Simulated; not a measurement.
# AlAs: vibrational heat capacity

AlAs, hexagonal, space group P6₃mc (No. 186), a = 3.971 Å and c = 6.529 Å. The phonons behind the curve were computed with LDA from force constants that density-functional perturbation theory gave on 3 × 3 × 2 wavevectors (a plane-wave cutoff of 420 eV and 9 × 9 × 4 k-points), at the computed lattice constants.

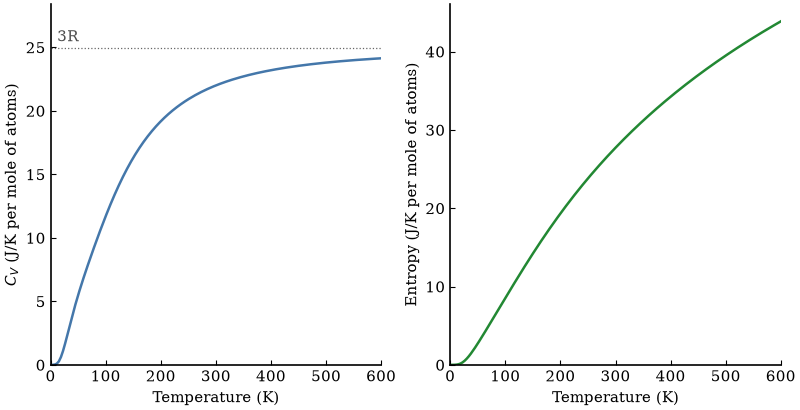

At 300 K the heat capacity is 22.0 J/K per mole of atoms, 88 % of the classical 3R = 24.9. Half of 3R is reached at 107 K and 90 % at 329 K. The highest phonon frequency is 393 cm⁻¹, which corresponds to 566 K: far below that temperature the stiffest modes are hardly excited. The vibrational entropy at 300 K is 27.7 J/K per mole of atoms. The calculation is harmonic and at constant volume, so a measured heat capacity at constant pressure lies somewhat higher at high temperature.

AlAs normally takes another structure (F4̄3m).

Run time: 3.4 min on 2 threads of AMD EPYC 9R45 (Zen 5), shared host (DFPT phonons, LDA, AlAs, 4 atoms, k-mesh 9×9×4, cutoff 420 eV, q-mesh 3×3×2).
